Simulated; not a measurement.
# Band structure of GeSe

Six layers of GeSe, a = 3.820 Å and b = 4.380 Å in the plane. These bands were calculated with the PBE functional (a plane-wave cutoff of 420 eV and 8 × 6 × 1 k-points). Dots are the computed points. Zero is the top of the valence band.

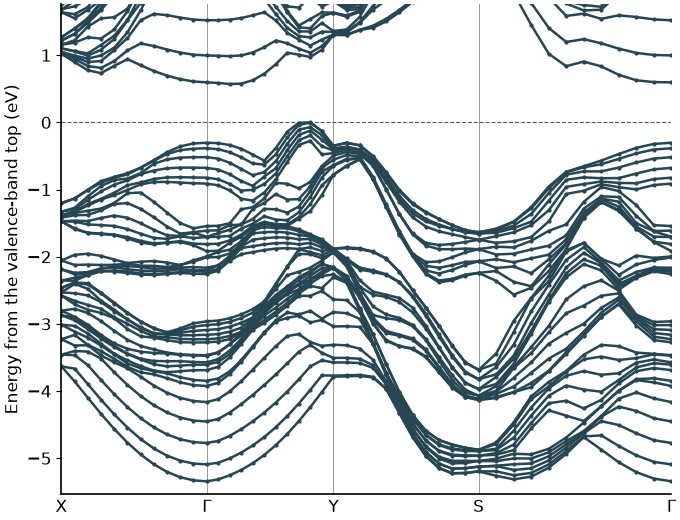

Along this path the valence-band top lies between Y and Γ (about 18 % of the way from Y) and the conduction-band bottom between Γ and Y (about 18 % of the way from Γ). The gap between them is 0.57 eV and indirect; the smallest vertical gap is 0.90 eV, between Γ and Y (about 9 % of the way from Γ). The top valence bands (36 of them) reach down to −5.3 eV. Gaps from PBE tend to fall short of measured ones, often by a third or more. Spin–orbit coupling isn't included.

```
point  highest filled (eV)  lowest empty (eV)  difference (eV)
    X                −1.20               1.02             2.22
    Γ                −0.30               0.60             0.90
    Y                −0.35               1.30             1.65
    S                −1.64               2.51             4.15
```

Some of these levels lie outside the frame of the plot.

The run (SCF and bands, PBE, GeSe, 24 atoms, k-mesh 8×6×1, cutoff 420 eV) took 3.8 min on 4 threads of Arm Neoverse V2, shared host.
